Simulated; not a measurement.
# V_F(1) in K₃LuF₆: formation energy and charge states

An F vacancy (V_F(1)) in K₃LuF₆ (P2₁/c), in a supercell of 60 atoms. The total energies were computed with PBEsol. The number in brackets tells inequivalent sites apart, in the order of the run's input. Formation energies are given with chemical potentials of the pure elements. For F this is the F-rich limit, where the defect costs the most; other conditions shift all charge states alike. Each straight piece belongs to one charge state, whose charge is the slope; dots mark the transition levels.

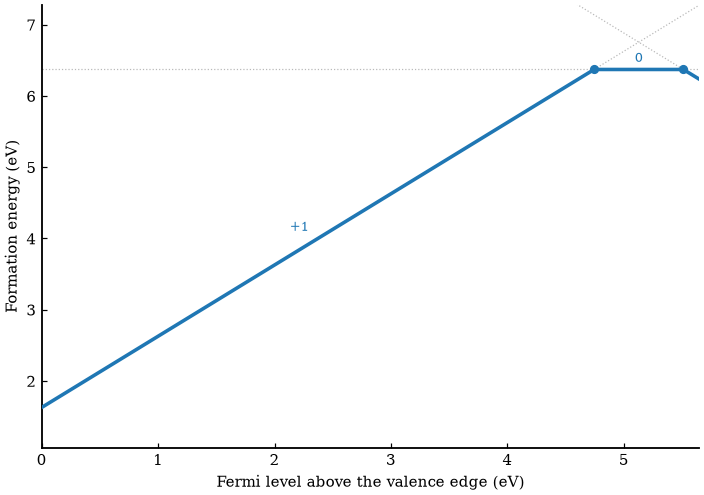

## Read from the plot

1. Which charge state is the lowest with the Fermi level 2.3 eV above the valence edge, and what does the defect cost there?
2. Where is the level ε(+1/0)?
3. Does it act as a donor or an acceptor when the Fermi level is in the middle of the gap?

## Answers

1. +1, at 3.93 eV.
2. 4.74 eV above the valence edge, which is 0.90 eV below the conduction edge.
3. As a donor: it is positively charged.

Levels within about 0.2 eV of a band edge can't be told from shallow ones in a cell of 60 atoms. Charge states from +1 to −1 were run. The corrections for finite cell size reach 0.26 eV. The gap of 5.65 eV is that of PBEsol, which is as a rule too small; with a hybrid functional levels can move by an eV or more too. Whether K₃LuF₆ takes this structure at room conditions isn't tested here.

Wall times in the study that this comes from, which may hold more runs than are used here, all on 4 threads of Intel Xeon 6975P-C (Granite Rapids), shared host:

| run | level | formula | atoms | charge | k-mesh | cutoff | runs | wall time |
| --- | --- | --- | --- | --- | --- | --- | --- | --- |
| relaxation of atoms | PBEsol | K18Lu6F35 | 59 | -1 | 1×1×1 | 420 eV | 1 | 98 s |
| relaxation of atoms | PBEsol, spin-polarised | K18Lu6F35 | 59 | 0 | 1×1×1 | 420 eV | 1 | 89 s |
| relaxation of atoms | PBEsol | K18Lu6F35 | 59 | +1 | 1×1×1 | 420 eV | 1 | 1.7 min |
| relaxation of atoms | PBEsol | K3LuF6 | 60 | 0 | 1×1×1 | 420 eV | 1 | 11 s |
| SCF and bands | PBEsol | K3LuF6 | 20 | 0 | 6×5×3 | 420 eV | 2 | 73 to 74 s each |
| SCF, from a saved state | PBEsol | K18Lu6F35 | 59 | -1 | 2×2×2 | 420 eV | 1 | 45 s |
| SCF, from a saved state | PBEsol, spin-polarised | K18Lu6F35 | 59 | 0 | 2×2×2 | 420 eV | 2 | 2.4 to 2.6 min each |
| SCF and fields at the nuclei, from a saved state | PBEsol, spin-polarised | K18Lu6F35 | 59 | 0 | 2×2×2 | 420 eV | 1 | 2.1 min |
| SCF, from a saved state | PBEsol | K18Lu6F35 | 59 | +1 | 2×2×2 | 420 eV | 1 | 38 s |
| SCF | PBEsol | K3LuF6 | 60 | 0 | 2×2×2 | 420 eV | 1 | 29 s |
| place-levels (post-processing) | PBEsol | K18Lu6F35 | 59 | 0 | – | – | 1 | 0.26 s |

Each time is that of one step. Some steps read the files of earlier runs, which need not all be listed here.
